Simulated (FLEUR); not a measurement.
# A series of single points on SnAs

System: SnAs (Fm-3m, 2 atoms in the cell).
Method: Kohn-Sham DFT of a periodic cell, BLYP, all-electron, no spin polarisation (FLEUR MaX-R8.1 (later development tree)).

The 5 runs differ only in the geometry, by an even scaling of the cell at fixed fractional positions. The structure derives from an entry of the Crystallography Open Database.

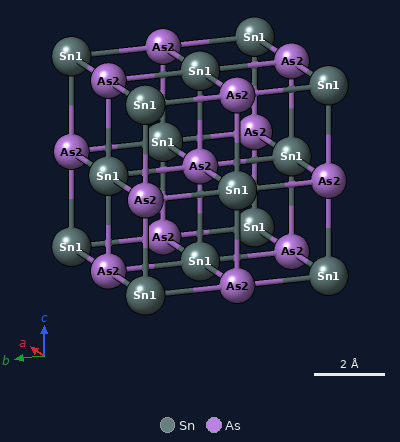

Figure 1. The structure of run 3 (ball-and-stick view of the cell 4 times as large as that of the calculation, set on its symmetry axes, seen at an oblique angle; atoms are numbered from 1 in the order of the input).

### Input of run 3
```
<?xml version="1.0" encoding="UTF-8" standalone="no"?>
<fleurInput fleurInputVersion="0.39">
   <comment>
      SnAs                                                                                                
   </comment>
   <calculationSetup>
      <cutoffs Kmax="4.19" Gmax="13.0" GmaxXC="13.0" numbands="0"/>
      <scfLoop itmax="60" minDistance="0.00001" maxIterBroyd="15" imix="Anderson" alpha="0.05" precondParam="0.0" spinf="2.0" sdNocoIR="T"/>
      <coreElectrons ctail="T" frcor="F" kcrel="0" coretail_lmax="0"/>
      <xcFunctional name="LibXC" relativisticCorrections="F">
         <LibXCName exchange="gga_x_b88" correlation="gga_c_lyp"/>
      </xcFunctional>
      <magnetism jspins="1"/>
      <soc l_soc="F" theta="0.0" phi="0.0" spav="F"/>
      <expertModes spex="0" secvar="F"/>
      <geometryOptimization l_f="F" forcealpha="1.0" forcemix="BFGS" epsdisp="0.00001" epsforce="0.00001"/>
      <ldaU l_linMix="F" mixParam="0.05" spinf="1.0"/>
   </calculationSetup>
   <cell>
      <bzIntegration valenceElectrons="43.0" mode="hist" fermiSmearingEnergy="0.00183747">
         <kPointListSelection listName="default-1"/>
         <!-- k-points included here -->
         <xi:include xmlns:xi="http://www.w3.org/2001/XInclude" href="kpts.xml"> </xi:include>
      </bzIntegration>
      <!-- symmetry operations included here -->
      <xi:include xmlns:xi="http://www.w3.org/2001/XInclude" href="sym.xml"> </xi:include>
      <bulkLattice scale="1.0000000000">
         <bravaisMatrix>
            <row-1>    0.0000000000000000     5.3677670569262999     5.3677670569262999</row-1>
            <row-2>    5.3677670569262999     0.0000000000000000     5.3677670569262999</row-2>
            <row-3>    5.3677670569262999     5.3677670569262999     0.0000000000000000</row-3>
         </bravaisMatrix>
      </bulkLattice>
   </cell>
   <atomSpecies>
      <species name="Tin (Sn)" element="Sn" atomicNumber="50">
         <mtSphere radius="2.48" gridPoints="847" logIncrement="0.015"/>
         <atomicCutoffs lmax="10" lnonsphr="8"/>
         <electronConfig flipSpins="F">
            <coreConfig>(1s1/2) (2s1/2) (2p1/2) (2p3/2) (3s1/2) (3p1/2) (3p3/2) (3d3/2) (3d5/2)</coreConfig>
            <valenceConfig>(4s1/2) (4p1/2) (4p3/2) (5s1/2) (4d3/2) (4d5/2) (5p1/2) (5p3/2)</valenceConfig>
            <stateOccupation state="(5p1/2)" spinUp="0.333333" spinDown="0.333333"/>
            <stateOccupation state="(5p3/2)" spinUp="0.666667" spinDown="0.666667"/>
         </electronConfig>
         <energyParameters s="5" p="5" d="4" f="4"/>
         <lo type="SCLO" l="0" n="4" eDeriv="0"/>
         <lo type="SCLO" l="1" n="4" eDeriv="0"/>
         <lo type="SCLO" l="1" n="4" eDeriv="1"/>
         <lo type="SCLO" l="2" n="4" eDeriv="2"/>
         <lo type="SCLO" l="3" n="4" eDeriv="2"/>
      </species>
      <species name="Arsenic (As)" element="As" atomicNumber="33">
         <mtSphere radius="2.34" gridPoints="797" logIncrement="0.016"/>
         <atomicCutoffs lmax="10" lnonsphr="8"/>
         <electronConfig flipSpins="F">
            <coreConfig>(1s1/2) (2s1/2) (2p1/2) (2p3/2) (3s1/2)</coreConfig>
            <valenceConfig>(3p1/2) (3p3/2) (4s1/2) (3d3/2) (3d5/2) (4p1/2) (4p3/2)</valenceConfig>
            <stateOccupation state="(4p1/2)" spinUp="0.500000" spinDown="0.500000"/>
            <stateOccupation state="(4p3/2)" spinUp="1.000000" spinDown="1.000000"/>
         </electronConfig>
         <energyParameters s="4" p="4" d="3" f="4"/>
         <lo type="SCLO" l="1" n="3" eDeriv="0"/>
         <lo type="SCLO" l="1" n="3" eDeriv="1"/>
         <lo type="HELO" l="2" n="4" eDeriv="0"/>
         <lo type="HELO" l="2" n="4" eDeriv="1"/>
         <lo type="SCLO" l="0" n="4" eDeriv="2"/>
         <lo type="SCLO" l="3" n="4" eDeriv="2"/>
      </species>
   </atomSpecies>
   <atomGroups>
      <atomGroup species="Tin (Sn)">
         <relPos label="                   1">.0000000000 .0000000000 .0000000000</relPos>
         <force calculate="T" relaxXYZ="TTT"/>
      </atomGroup>
      <atomGroup species="Arsenic (As)">
         <relPos label="                   2">1.000/2.000 1.000/2.000 1.000/2.000</relPos>
         <force calculate="T" relaxXYZ="TTT"/>
      </atomGroup>
   </atomGroups>
   <output dos="F" band="F" slice="F">
      <checks vchk="F" cdinf="F"/>
      <bandDOS minEnergy="-.5*Htr" maxEnergy="0.5*Htr" sigma="0.015" storeEVData="T"/>
      <vacuumDOS vacdos="F" integ="F" star="F" nstars="0" locx1="0.0" locy1="0.0" locx2="0.0" locy2="0.0" nstm="0" tworkf="0.0"/>
      <unfoldingBand unfoldBand="F" supercellX="1" supercellY="1" supercellZ="1"/>
      <plotting iplot="0" polar="F">
         <plot TwoD="T" vec1="  1.0  0.0  0.0" vec2="  0.0  1.0  0.0" vec3="  0.0  0.0  1.0" zero="  0.0  0.0  0.0" file="plot"/>
      </plotting>
      <chargeDensitySlicing numkpt="0" minEigenval="0.0" maxEigenval="0.0" nnne="0" pallst="F"/>
      <specialOutput eonly="F"/>
      <moessbauerParams electricFieldGradient="T" isomerShift="T" coreHyperfine="T" valenceHyperfine="T"/>
      <magneticCircularDichroism mcd="F" energyLo="-10.0" energyUp="0.0"/>
   </output>
  <!-- We include the file relax.xml here to enable relaxations (see documentation) -->
  <xi:include xmlns:xi="http://www.w3.org/2001/XInclude" href="relax.xml"> <xi:fallback/> </xi:include>
</fleurInput>
```

Command:
```bash
inpgen -f crystal.txt -profile fastHighL; fleur_MPI
```

Lattice vectors (Å) and fractional positions of run 3:
```
   0.000000    2.840500    2.840500
   2.840500    0.000000    2.840500
   2.840500    2.840500    0.000000
Sn  0.000000  0.000000  0.000000
As  0.500000  0.500000  0.500000
```

Run 4 has the same physical settings and fractional positions; its lattice vectors (Å) are:
```
   0.000000    2.877879    2.877879
   2.877879    0.000000    2.877879
   2.877879    2.877879    0.000000
```

### Results, with one run withheld

| run | volume per atom (Å³) | free energy per atom, from the lowest run given (meV) |
| --- | --- | --- |
| 1 | 21.543 | 179.51 |
| 2 | 22.002 | 135.20 |
| 3 | 22.918 | 65.87 |
| 4 | 23.835 | ? |
| 5 | 24.294 | 0.00 |

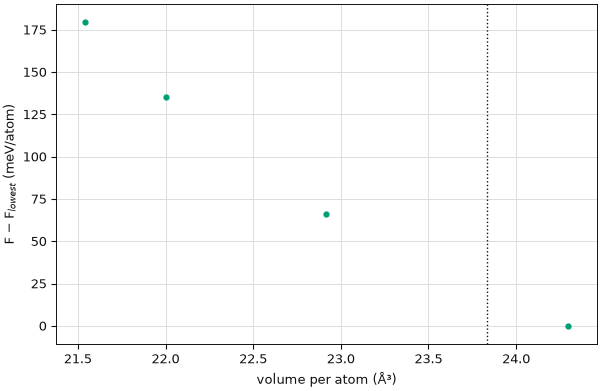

Figure 2. Free energy per atom of the runs given; the dotted line marks run 4.

Estimate the energy of run 4 from the others.

A quadratic polynomial in V^(−2/3) (the Birch–Murnaghan form), fitted to the 4 runs given, misses them by at most 0.13 meV per atom. With x = V^(−2/3) − 0.12492 Å⁻², it reads F = 83.831 + 19199 x + 7.8982e+05 x² (meV per atom). At run 4 it gives 17.40 meV per atom, and the run itself gives 17.48. The fit has no minimum inside this range.

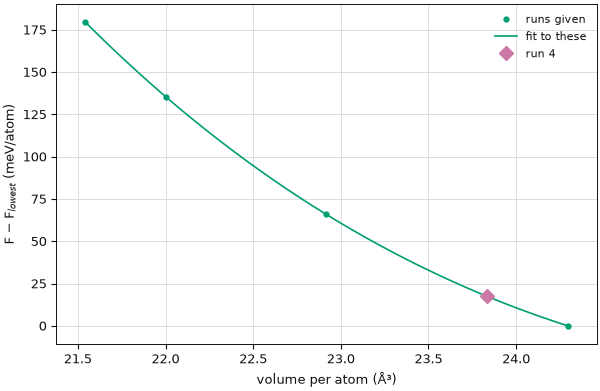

Figure 3. The fit and the withheld run.

### Output (run 4)
```
Welcome to FLEUR        (www.flapw.de)
      MaX-Release 8.1          (www.max-centre.eu)
 func_ids         131         106         131         106
The functional 'Becke 88' is an exchange functional, it belongs to the 'GGA' family and is defined in the reference(s):
[1] A. D. Becke.,  Phys. Rev. A 38, 3098 (1988)
The functional 'Lee, Yang & Parr' is a correlation functional, it belongs to the 'GGA' family and is defined in the reference(s):
[1] C. Lee, W. Yang, and R. G. Parr.,  Phys. Rev. B 37, 785 (1988)
[2] B. Miehlich, A. Savin, H. Stoll, and H. Preuss.,  Chem. Phys. Lett. 157, 200 (1989)
 Using same functional for VXC and EXC

 ========== k-point set info ==========
 Selected k-point list: default-1
 k-point list type: mesh
 8 x 8 x 8
 Number of k points: 29

 ------------Calculation Setup---------------------------
 Number of MPI-tasks      :            1
 Number of PE/node        :            1
 Number of OMP-threads    :            1
 Most efficient MPI parallelization for:
           1          29
 Additional eigenvalue parallelization possible
 Number of basis functions:          499
 Approximate size of matrices (H+S) per k-point:         0.004 GB
 --------------------------------------------------------

 Iteration:     1   Distance:      22.76647751 me/bohr^3

 Iteration:     2   Distance:      21.51886824 me/bohr^3

 Iteration:     3   Distance:       6.11904237 me/bohr^3

 Iteration:     4   Distance:       1.36834065 me/bohr^3

 Iteration:     5   Distance:       1.09662737 me/bohr^3

 Iteration:     6   Distance:       0.16170362 me/bohr^3

 Iteration:     7   Distance:       0.14551770 me/bohr^3

 Iteration:     8   Distance:       0.04382037 me/bohr^3

 Iteration:     9   Distance:       0.03662787 me/bohr^3

 Iteration:    10   Distance:       0.00607698 me/bohr^3

 Iteration:    11   Distance:       0.00130623 me/bohr^3

 Iteration:    12   Distance:       0.00089322 me/bohr^3

 Iteration:    13   Distance:       0.00015620 me/bohr^3

 Iteration:    14   Distance:       0.00000833 me/bohr^3

 ********************************************************************
 Run finished successfully
 Stop message:
   all done
 ********************************************************************
```

Run times: 5 timed runs behind this (BLYP equation of state; inputs of 2 atoms) took 26 to 40 s of wall time each (median 30 s), on one thread of Arm Neoverse V2. The hosts were shared with other jobs.
